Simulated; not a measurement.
# Sr6Li: what a guessed cell relaxes into, part 2 of 3

The task: take a trial cell of Sr6Li to zero force and stress.

DFT PBE, scalar-relativistic, plane waves, PAW. Earlier steps stand in the parts before.

### 4 Final relaxation

The end of the coarse run is made exact in the group found at a tolerance of 0.06 Å and reduced to its primitive cell.

File input.yaml:

```yaml
crystal:
  lattice:
    - [9.9019233854, 0.0, 0.0]
    - [0.0, 9.9019233854, 0.0]
    - [0.0, 0.0, 9.9019233854]
  atoms:
    - { symbol: Li, position: [0.0, 0.0, 0.0] }
    - { symbol: Sr, position: [0.7936385791, 0.5, 0.5] }
    - { symbol: Sr, position: [0.2063614209, 0.5, 0.5] }
    - { symbol: Sr, position: [0.5, 0.5, 0.7936385791] }
    - { symbol: Sr, position: [0.5, 0.5, 0.2063614209] }
    - { symbol: Sr, position: [0.5, 0.2063614209, 0.5] }
    - { symbol: Sr, position: [0.5, 0.7936385791, 0.5] }
basis:
  ecutwfc: 420
kpoints:
  mp_grid: { grid: [4, 4, 4] }
hamiltonian:
  xc: pbe
scf:
  occupations: { method: gaussian, width: 0.1 }
output:
  forces: true
  stress: true
  eigenvalues: true
relax:
  adjacent_minimum: "off"
  f_tol: 0.01
  max_steps: 80
  cell: { stress_tol: 0.05 }
```

Run with:

```sh
$ dft run input.yaml --threads 1 --pin off --max-ram 2048MiB --backend cpu --events-out ev --progress --plain --runs-dir out
```

The program printed:

```text
Warning: RAYON_NUM_THREADS=1 ignored (pool sized by the plan → 1); use --threads N
Engine: dft, aarch64-unknown-linux-gnu
Pseudopotentials: kind: paw
Pseudopotential: Li, paw, valence charge 3, recommended cutoff 420 eV (normal), Li.paw
Pseudopotential: Sr, paw, valence charge 10, recommended cutoff 420 eV (normal), Sr.paw
Functional definition: PBE
  parameter kappa = 0.804
  parameter beta = 0.06672455060314922
  exchange = pbe_x(kappa = kappa, mu = beta*pi^2/3)
  correlation = pbe_c(beta = beta)
Crystal: 7 atoms, lattice volume = 970.865 Å³
Basis set: ecut = 420 eV, 18949 PW (Γ), exchange–correlation on 144×144×144 points (8 copies of the dense FFT grid, shifted against one another)
Bands: 39, of which v1, the nominal top of the filled ones, is band 32 counted from 1 (31 counted from 0)
Symmetry: 48 space group operations
Space group: Pm-3m (ITA 221), of the structure as read, at distance tolerance 9.9e-5 Å
k-points: 10 of 64
Non-local potential: Li, projectors of the file, l = 0: 3, l = 1: 2, l = 2: 1
Non-local potential: Sr, projectors of the file, l = 0: 3, l = 1: 2, l = 2: 2
PAW form: soft (Blöchl's): semilocal exchange-correlation on the pseudo side does not see the compensation charge
PAW one-centre angular grid: Li, 110 points (default); XC on 64 Gauss nodes
PAW one-centre angular grid: Sr, 110 points (default); XC on 64 Gauss nodes
Initial density: superposition of atomic densities (neutral atoms: chi_scale 0, normalization atom), corrected by the library's trained network
Initial wavefunctions: pseudopotential atomic-orbital guess
Functional: x = pbe(κ = 0.804, μ = 0.2195149727645171), c = pbe(β = 0.06672455060314922)
SCF iter   1: F=—  HF=-21463.157918 eV  |F-HF|=—  |Δ(HF+E_count)|=         —  Δρ=1.65e-3  dr2=1.85e-1  ethr=1.77e-3  ⟨swp⟩=13.6  Hψ=2367  notcnv=0
preconditioner: auto → LDOS  [metal: Δε(μ)=0.029 eV  Ē_g=1.500 eV  σ=0.100 eV  W_gap=0.16  n_scr=80 (ndim 8)  ℏωp=4.3 eV  f_vac=0.305  D(μ)=14.79/eV (n_scr^D=80)  β→1.0]
SCF iter   2: F=—  HF=-21463.139969 eV  |F-HF|=—  |Δ(HF+E_count)|=   1.79e-2  Δρ=7.96e-4  dr2=9.98e-3  ethr=2.94e-4  ⟨swp⟩=3.1  Hψ=642  notcnv=0  defer=1
SCF iter   3: F=—  HF=-21463.155549 eV  |F-HF|=—  |Δ(HF+E_count)|=   1.56e-2  Δρ=4.69e-4  dr2=7.16e-3  ethr=1.58e-5  ⟨swp⟩=3.1  Hψ=735  notcnv=0
SCF iter   4: F=—  HF=-21463.155646 eV  |F-HF|=—  |Δ(HF+E_count)|=   9.74e-5  Δρ=1.86e-4  dr2=6.00e-4  ethr=1.14e-5  ⟨swp⟩=3.0  Hψ=706  notcnv=0
SCF iter   5: F=—  HF=-21463.156421 eV  |F-HF|=—  |Δ(HF+E_count)|=   7.75e-4  Δρ=7.74e-5  dr2=6.52e-5  ethr=9.52e-7  ⟨swp⟩=4.0  Hψ=739  notcnv=0
SCF iter   6: F=—  HF=-21463.156710 eV  |F-HF|=—  |Δ(HF+E_count)|=   2.89e-4  Δρ=2.58e-5  dr2=9.93e-6  ethr=1.03e-7  ⟨swp⟩=2.1  Hψ=645  notcnv=0
SCF iter   7: F=—  HF=-21463.156714 eV  |F-HF|=—  |Δ(HF+E_count)|=   3.96e-6  Δρ=8.97e-6  dr2=8.09e-7  ethr=1.58e-8  ⟨swp⟩=3.1  Hψ=797  notcnv=0
SCF iter   8: F=-21463.156715 eV  HF=-21463.156715 eV  |F-HF|=6.40e-8  |Δ(HF+E_count)|=   4.56e-7  Δρ=1.98e-6  dr2=6.22e-8  ethr=1.59e-10  ⟨swp⟩=13.0  Hψ=2573  notcnv=0
SCF 1 converged in 8 iterations: F = -21463.156715 eV  dr2 = 6.22e-8
relax step   1: F+E_penalty+E_count = -21463.15671486 eV  Δ(F+E_penalty+E_count) = +0.000e0 eV  max|allowed force component| = 1.082e-2 eV/Å  Δτ_max = 0.0000 Å  P = +0.098 GPa  Ω = 970.865 Å³  (8 SCF iters, dr2 threshold 1.00e-7 eV, accepted)
Crystal: 7 atoms, lattice volume = 979.878 Å³
Basis set: ecut = 420 eV, 19213 PW (Γ), exchange–correlation on 144×144×144 points (8 copies of the dense FFT grid, shifted against one another)
Initial density: handed on by an earlier stage of this run
Initial wavefunctions: those handed on with the density
iter 1 solved again at ethr=5.68e-6 eV; its pass at ethr=3.10e-3 eV (dr2=3.58e-3 eV) is discarded
SCF iter   1: F=—  HF=-21463.161882 eV  |F-HF|=—  |Δ(HF+E_count)|=         —  Δρ=1.65e-4  dr2=3.06e-3  ethr=5.68e-6  ⟨swp⟩=3.0  Hψ=1889  notcnv=0
preconditioner: auto → LDOS  [metal: Δε(μ)=0.060 eV  Ē_g=1.493 eV  σ=0.100 eV  W_gap=0.32  n_scr=80 (ndim 8)  ℏωp=4.3 eV  f_vac=0.284  D(μ)=12.39/eV (n_scr^D=56)  β→1.0]
SCF iter   2: F=—  HF=-21463.161572 eV  |F-HF|=—  |Δ(HF+E_count)|=   3.11e-4  Δρ=5.75e-5  dr2=9.03e-5  ethr=4.86e-6  ⟨swp⟩=2.0  Hψ=416  notcnv=0
SCF iter   3: F=—  HF=-21463.161588 eV  |F-HF|=—  |Δ(HF+E_count)|=   1.64e-5  Δρ=3.10e-5  dr2=3.46e-5  ethr=1.43e-7  ⟨swp⟩=2.5  Hψ=622  notcnv=0
SCF iter   4: F=—  HF=-21463.161571 eV  |F-HF|=—  |Δ(HF+E_count)|=   1.73e-5  Δρ=2.00e-5  dr2=6.40e-6  ethr=5.49e-8  ⟨swp⟩=3.1  Hψ=656  notcnv=0
SCF iter   5: F=—  HF=-21463.161882 eV  |F-HF|=—  |Δ(HF+E_count)|=   3.11e-4  Δρ=5.21e-6  dr2=3.04e-7  ethr=1.02e-8  ⟨swp⟩=2.2  Hψ=640  notcnv=0
SCF iter   6: F=—  HF=-21463.161882 eV  |F-HF|=—  |Δ(HF+E_count)|=   3.25e-7  Δρ=2.19e-6  dr2=5.55e-8  ethr=4.83e-10  ⟨swp⟩=3.9  Hψ=806  notcnv=0
SCF iter   7: F=-21463.161882 eV  HF=-21463.161882 eV  |F-HF|=2.59e-9  |Δ(HF+E_count)|=   5.68e-8  Δρ=4.86e-7  dr2=3.75e-9  ethr=3.82e-11  ⟨swp⟩=10.6  Hψ=1916  notcnv=0
SCF 2 converged in 7 iterations: F = -21463.161882 eV  dr2 = 3.75e-9
relax step   2: F+E_penalty+E_count = -21463.16188212 eV  Δ(F+E_penalty+E_count) = -5.167e-3 eV  max|allowed force component| = 1.584e-3 eV/Å  Δτ_max = 0.0049 Å  P = +0.082 GPa  Ω = 979.878 Å³  energy of the carried Pulay correction = -3.259e-5 eV  (7 SCF iters, dr2 threshold 2.41e-8 eV, accepted)
Crystal: 7 atoms, lattice volume = 1040.241 Å³
Basis set: ecut = 420 eV, 20341 PW (Γ), exchange–correlation on 144×144×144 points (8 copies of the dense FFT grid, shifted against one another)
iter 1 solved again at ethr=4.72e-4 eV; its pass at ethr=3.10e-3 eV (dr2=2.97e-1 eV) is discarded
SCF iter   1: F=—  HF=-21463.198049 eV  |F-HF|=—  |Δ(HF+E_count)|=         —  Δρ=1.56e-3  dr2=3.03e-1  ethr=4.72e-4  ⟨swp⟩=1.3  Hψ=1965  notcnv=0
preconditioner: auto → LDOS  [insulator: Δε(μ)=0.131 eV  Ē_g=1.523 eV  σ=0.100 eV  W_gap=0.53  n_scr=80 (ndim 8)  ℏωp=4.2 eV  f_vac=0.303  D(μ)=7.24/eV (n_scr^D=26)  ε∞_Penn≈8.4  β→1.0]
SCF iter   2: F=—  HF=-21463.183772 eV  |F-HF|=—  |Δ(HF+E_count)|=   1.43e-2  Δρ=1.27e-3  dr2=2.59e-1  ethr=4.72e-4  ⟨swp⟩=2.6  Hψ=526  notcnv=0
SCF iter   3: F=—  HF=-21463.164630 eV  |F-HF|=—  |Δ(HF+E_count)|=   1.91e-2  Δρ=4.38e-4  dr2=1.25e-2  ethr=4.11e-4  ⟨swp⟩=1.5  Hψ=430  notcnv=0
SCF iter   4: F=—  HF=-21463.163310 eV  |F-HF|=—  |Δ(HF+E_count)|=   1.32e-3  Δρ=1.81e-4  dr2=3.04e-3  ethr=1.98e-5  ⟨swp⟩=2.0  Hψ=459  notcnv=0
SCF iter   5: F=—  HF=-21463.163324 eV  |F-HF|=—  |Δ(HF+E_count)|=   1.41e-5  Δρ=6.71e-5  dr2=1.67e-4  ethr=4.82e-6  ⟨swp⟩=1.8  Hψ=418  notcnv=0
SCF iter   6: F=—  HF=-21463.163365 eV  |F-HF|=—  |Δ(HF+E_count)|=   4.04e-5  Δρ=2.73e-5  dr2=5.78e-5  ethr=2.66e-7  ⟨swp⟩=3.9  Hψ=727  notcnv=0
SCF iter   7: F=—  HF=-21463.163305 eV  |F-HF|=—  |Δ(HF+E_count)|=   5.99e-5  Δρ=1.32e-5  dr2=1.84e-5  ethr=9.18e-8  ⟨swp⟩=1.8  Hψ=406  notcnv=0
SCF iter   8: F=—  HF=-21463.163312 eV  |F-HF|=—  |Δ(HF+E_count)|=   7.05e-6  Δρ=2.52e-6  dr2=6.15e-7  ethr=2.91e-8  ⟨swp⟩=1.9  Hψ=399  notcnv=0
SCF iter   9: F=—  HF=-21463.163611 eV  |F-HF|=—  |Δ(HF+E_count)|=   2.99e-4  Δρ=7.64e-7  dr2=2.36e-8  ethr=9.76e-10  ⟨swp⟩=2.6  Hψ=474  notcnv=0
SCF iter  10: F=-21463.163611 eV  HF=-21463.163611 eV  |F-HF|=2.26e-10  |Δ(HF+E_count)|=   1.63e-8  Δρ=2.24e-7  dr2=2.22e-9  ethr=2.67e-11  ⟨swp⟩=14.8  Hψ=2189  notcnv=0
SCF 3 converged in 10 iterations: F = -21463.163611 eV  dr2 = 2.22e-9
relax step   3: F+E_penalty+E_count = -21463.16361113 eV  Δ(F+E_penalty+E_count) = -1.729e-3 eV  max|allowed force component| = 8.915e-2 eV/Å  Δτ_max = 0.0155 Å  P = -0.046 GPa  Ω = 1040.241 Å³  energy of the carried Pulay correction = -2.433e-4 eV  (10 SCF iters, dr2 threshold 1.68e-8 eV, accepted)
[... 13 lines left out ...]
relax step   4: F+E_penalty+E_count = -21463.17213006 eV  Δ(F+E_penalty+E_count) = -8.519e-3 eV  max|allowed force component| = 1.823e-2 eV/Å  Δτ_max = 0.0304 Å  P = -0.005 GPa  Ω = 1028.560 Å³  energy of the carried Pulay correction = -2.035e-4 eV  (7 SCF iters, dr2 threshold 4.97e-7 eV, accepted)
[... 10 lines left out ...]
relax step   5: F+E_penalty+E_count = -21463.17258640 eV  Δ(F+E_penalty+E_count) = -4.563e-4 eV  max|allowed force component| = 6.824e-4 eV/Å  Δτ_max = 0.0062 Å  P = -0.002 GPa  Ω = 1024.689 Å³  energy of the carried Pulay correction = -1.902e-4 eV  (6 SCF iters, dr2 threshold 2.08e-8 eV, accepted)
Initial wavefunctions: pseudopotential atomic-orbital guess (no wavefunctions were taken with the density)
iter 1 solved again at ethr=6.69e-5 eV; its pass at ethr=3.10e-3 eV (dr2=4.21e-2 eV) is discarded
SCF iter   1: F=—  HF=-21463.169830 eV  |F-HF|=—  |Δ(HF+E_count)|=         —  Δρ=3.44e-5  dr2=8.71e-6  ethr=6.69e-5  ⟨swp⟩=3.8  Hψ=3147  notcnv=0
eigensolver tolerance schedule: the retry pair's looser diagonalisation over-reported the residual by 4837.77 of it (diagonalisation noise at an unbounded share of the residual, at the tolerance the schedule requests for it); recorded, not acted on — ethr = c·dr2/N_el stays at c = 1.0e-1
preconditioner: auto → LDOS  [metal: Δε(μ)=0.052 eV  Ē_g=1.496 eV  σ=0.100 eV  W_gap=0.28  n_scr=80 (ndim 8)  ℏωp=4.2 eV  f_vac=0.305  D(μ)=11.61/eV (n_scr^D=56)  β→1.0]
SCF iter   2: F=—  HF=-21463.172509 eV  |F-HF|=—  |Δ(HF+E_count)|=   2.68e-3  Δρ=3.51e-5  dr2=1.76e-5  ethr=1.38e-8  ⟨swp⟩=5.4  Hψ=1161  notcnv=0
SCF iter   3: F=—  HF=-21463.172504 eV  |F-HF|=—  |Δ(HF+E_count)|=   5.41e-6  Δρ=1.45e-5  dr2=2.40e-6  ethr=1.38e-8  ⟨swp⟩=2.5  Hψ=599  notcnv=0
SCF iter   4: F=—  HF=-21463.172804 eV  |F-HF|=—  |Δ(HF+E_count)|=   3.01e-4  Δρ=8.62e-6  dr2=9.87e-7  ethr=3.81e-9  ⟨swp⟩=1.9  Hψ=434  notcnv=0
SCF iter   5: F=—  HF=-21463.172805 eV  |F-HF|=—  |Δ(HF+E_count)|=   5.13e-7  Δρ=2.57e-6  dr2=8.63e-8  ethr=1.57e-9  ⟨swp⟩=3.2  Hψ=705  notcnv=0
SCF iter   6: F=—  HF=-21463.172805 eV  |F-HF|=—  |Δ(HF+E_count)|=   1.01e-7  Δρ=8.26e-7  dr2=7.73e-9  ethr=1.37e-10  ⟨swp⟩=3.9  Hψ=586  notcnv=0
SCF iter   7: F=—  HF=-21463.172805 eV  |F-HF|=—  |Δ(HF+E_count)|=   2.23e-9  Δρ=3.44e-7  dr2=8.40e-10  ethr=1.23e-11  ⟨swp⟩=3.1  Hψ=741  notcnv=0
SCF iter   8: F=—  HF=-21463.172805 eV  |F-HF|=—  |Δ(HF+E_count)|=   3.42e-9  Δρ=3.07e-7  dr2=1.42e-9  ethr=1.33e-12  ⟨swp⟩=4.3  Hψ=851  notcnv=0
SCF iter   9: F=—  HF=-21463.172805 eV  |F-HF|=—  |Δ(HF+E_count)|=   4.29e-9  Δρ=1.85e-7  dr2=4.85e-10  ethr=1.33e-12  ⟨swp⟩=2.1  Hψ=453  notcnv=0
SCF iter  10: F=-21463.172805 eV  HF=-21463.172805 eV  |F-HF|=1.20e-10  |Δ(HF+E_count)|=  7.39e-10  Δρ=4.45e-8  dr2=2.58e-11  ethr=1.00e-12  ⟨swp⟩=10.9  Hψ=2207  notcnv=0
SCF 6 converged in 10 iterations: F = -21463.172805 eV  dr2 = 2.58e-11
relax step   6: F+E_penalty+E_count = -21463.17280486 eV  Δ(F+E_penalty+E_count) = -2.185e-4 eV  max|allowed force component| = 6.472e-4 eV/Å  Δτ_max = 0.0000 Å  P = -0.002 GPa  Ω = 1024.689 Å³  stress off target by 1.79e-3 GPa  SCF on the basis re-selected at this cell (its energy is not comparable with the rows above)  (10 SCF iters)
basis re-selected at this cell: Δ(F+E_penalty+E_count) = -2.185e-4 eV, ΔP = +0.000 GPa vs the last step (what re-selecting the basis moved, of the pressure what is left beyond the Pulay correction that the steps carried, after the strain that the cell walked since its last selection, with what the two solves' SCF thresholds leave and, on support functions, any second-order correction that the steps lacked; it is no measure of the basis error at this ecutwfc). This SCF's stress stands 1.79e-3 GPa from its target on what of the cell is left free (relax.cell.stress_tol is 5.00e-2 GPa) and its largest allowed force component is 6.47e-4 eV/Å (relax.f_tol is 1.00e-2 eV/Å): within both
SCF converged after 10 iterations
Free energy (F): -21463.172805 eV
Harris-Foulkes:  -21463.172805 eV  (|F-HF|=1.20e-10)
Internal energy: -21463.114825 eV  (E = F + TS)
E sigma→0 (E₀):  -21463.143815 eV
Entropy (-TS):   -0.057980 eV (-8.283 meV/atom)
Fermi energy:    0.107408 eV
--- Per-component energies (eV) ---
  E_band       = -1254.323693
  E_kinetic    = 1455.496400
  E_local      = -8015.120420  (includes V_loc(G=0)·N_el)
  E_nonlocal   = 1187.962615
  E_hartree    = 2664.636678
  E_xc         = -1027.026974
  E_vxc        = -954.539060  (∫ρ·V_xc dr)
  E_paw        = -16189.663851  (= ΣΔE_a)
  E_vpaw       = -257.396841  (= ΣTr[D̂ρ^β])
  E_aug_tail   = 0.000008  (compensation charges beyond the density's cutoff)
  E_ewald      = -1539.399280
  E_smearing   = -0.057980  (= −TS)
  E_closure    = -0.000000  (closes the sum)
  Σ components = -21463.172805   (vs F -21463.172805, Δ=0.00e0)
--- Forces (eV/Å), atoms counted from 1 ---
  atom   1  Li     0.00000000    -0.00000000    -0.00000000
  atom   2  Sr     0.00064720    -0.00000000     0.00000000
  atom   3  Sr    -0.00064720     0.00000000    -0.00000000
  atom   4  Sr    -0.00000000     0.00000000     0.00064720
  atom   5  Sr     0.00000000    -0.00000000    -0.00064720
  atom   6  Sr     0.00000000    -0.00064720    -0.00000000
  atom   7  Sr    -0.00000000     0.00064720     0.00000000
  max |Σ_I F_I| component: 2.86e-18 eV/Å
--- Stress (GPa, compression-positive) ---
       -0.001789       0.000000       0.000000
        0.000000      -0.001789       0.000000
        0.000000       0.000000      -0.001789
  P = ⅓ Tr σ = -0.0018 GPa (-0.018 kbar)
--- Band table (eV; the first three rows and the last of 10) ---
  k-point 0: bands = ["-48.9191", "-37.3666", "-37.3575", "-37.3575", "-37.3575", "-37.3574", "-37.3574", "-19.3849", "-19.3849", "-19.3849", "-19.3735", "-19.3735", "-19.3735", "-19.3508", "-19.3508", "-19.3508", "-19.3501", "-19.3173", "-19.3173", "-19.3173", "-19.2483", "-19.2483", "-19.2100", "-19.2100", "-19.2100", "-2.6337", "-0.8131", "-0.8131", "-0.8131", "-0.7021", "-0.7021", "-0.2485", "0.4488", "0.4587", "0.4587", "0.4587", "0.7424", "0.7424", "0.7424"]
  k-point 1: bands = ["-48.9191", "-37.3662", "-37.3594", "-37.3575", "-37.3575", "-37.3574", "-37.3559", "-19.3866", "-19.3866", "-19.3849", "-19.3767", "-19.3722", "-19.3722", "-19.3508", "-19.3492", "-19.3492", "-19.3432", "-19.3187", "-19.3187", "-19.3173", "-19.2572", "-19.2483", "-19.2099", "-19.2099", "-19.2048", "-2.5770", "-1.2752", "-0.8050", "-0.8050", "-0.6900", "-0.3018", "-0.0693", "0.2950", "0.4205", "0.4205", "0.4807", "0.7731", "0.8032", "0.8092"]
  k-point 2: bands = ["-48.9191", "-37.3658", "-37.3605", "-37.3575", "-37.3575", "-37.3574", "-37.3553", "-19.3879", "-19.3879", "-19.3849", "-19.3791", "-19.3712", "-19.3712", "-19.3508", "-19.3475", "-19.3475", "-19.3365", "-19.3202", "-19.3202", "-19.3173", "-19.2655", "-19.2483", "-19.2098", "-19.2098", "-19.2009", "-2.5072", "-1.5108", "-0.7968", "-0.7968", "-0.6774", "-0.1319", "0.0669", "0.2435", "0.3871", "0.3871", "0.5094", "0.6959", "0.7512", "0.9273"]
  k-point 9: bands = ["-48.9191", "-37.3636", "-37.3605", "-37.3605", "-37.3605", "-37.3545", "-37.3545", "-19.3907", "-19.3907", "-19.3907", "-19.3741", "-19.3741", "-19.3741", "-19.3449", "-19.3449", "-19.3449", "-19.3232", "-19.3232", "-19.3232", "-19.2902", "-19.2646", "-19.2646", "-19.2646", "-19.1867", "-19.1867", "-2.1661", "-1.4735", "-1.4735", "-1.4735", "0.0533", "0.2934", "0.2934", "0.2934", "0.3273", "0.6688", "0.6688", "0.6688", "0.7225", "0.7225"]
--- Relaxed structure (5 steps of the walk, 5 accepted, 1 SCFs on fresh bases) ---
  F+E_penalty+E_count = -21463.17280486 eV   max|allowed force component| = 6.472e-4 eV/Å   (the final SCF, on the basis selected at the relaxed cell)
  cell:  # Å, volume = 1024.6888 Å³
    - [10.081627819795536, -1.179632090937182e-33, -2.5679065925163146e-33]
    - [-1.179632090937182e-33, 10.081627819795536, 0.0]
    - [-1.5407439555097885e-33, 0.0, 10.081627819795536]
  atoms:
    - { symbol: Li, position: [-8.759527863720664e-20, 2.8781305837939936e-19, -3.754083370166077e-20] }
    - { symbol: Sr, position: [0.7922642099606628, 0.5, 0.5] }
    - { symbol: Sr, position: [0.20773579003933718, 0.5, 0.5] }
    - { symbol: Sr, position: [0.5, 0.5, 0.7922642099606628] }
    - { symbol: Sr, position: [0.5, 0.5, 0.20773579003933718] }
    - { symbol: Sr, position: [0.5, 0.20773579003933718, 0.5] }
    - { symbol: Sr, position: [0.5, 0.7922642099606628, 0.5] }
```

It took 3 min on 1 thread of Arm Neoverse V2, shared host; peak memory 0.95 GiB.

Relaxation path:

| step | energy from step 1 (eV/cell) | largest force component (eV/Å) | pressure (GPa) | volume (Å³) |
| --- | --- | --- | --- | --- |
| 1 | 0.0000 | 0.0108 | 0.10 | 970.86 |
| 2 | -0.0052 | 0.0016 | 0.08 | 979.88 |
| 3 | -0.0069 | 0.0892 | -0.05 | 1040.24 |
| 4 | -0.0154 | 0.0182 | 0.00 | 1028.56 |
| 5 | -0.0159 | 0.0007 | 0.00 | 1024.69 |
| 6 | -0.0161 | 0.0006 | 0.00 | 1024.69 |

Step 1 is the start. Step 6 repeats the geometry before it on a plane-wave basis chosen anew for that cell, so its energy need not be comparable with the rows above.

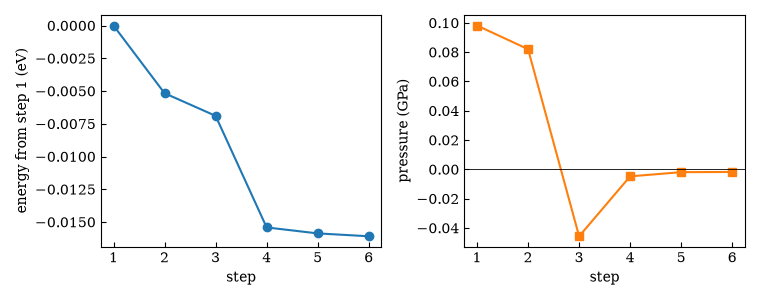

Energy and pressure along the relaxation.

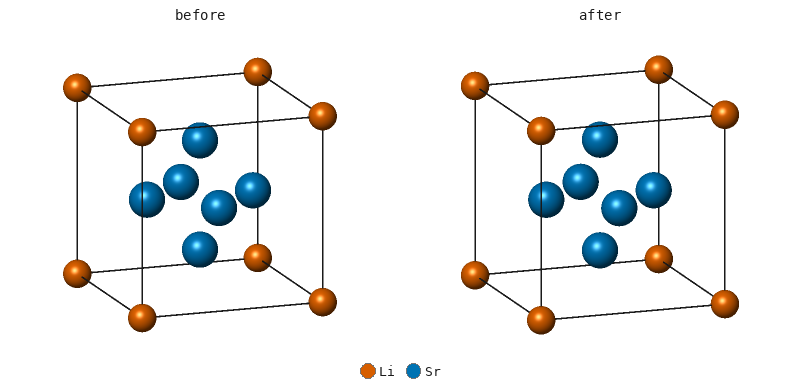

The structure before (left) and after (right) the relaxation, drawn at the same scale.

|  | before | after | change |
| --- | --- | --- | --- |
| a (Å) | 9.902 | 10.082 | +1.8 % |
| b (Å) | 9.902 | 10.082 | +1.8 % |
| c (Å) | 9.902 | 10.082 | +1.8 % |
| volume (Å³/atom) | 138.69 | 146.38 | +5.5 % |
| shortest distance (Å) | 4.087 | 4.167 | +2.0 % |
| space group (0.01 Å) | Pm-3m | Pm-3m | same |

Forces and stress were held to the start's 48 operations: a distortion of lower symmetry was not tested.

[end of part 2 of 3]
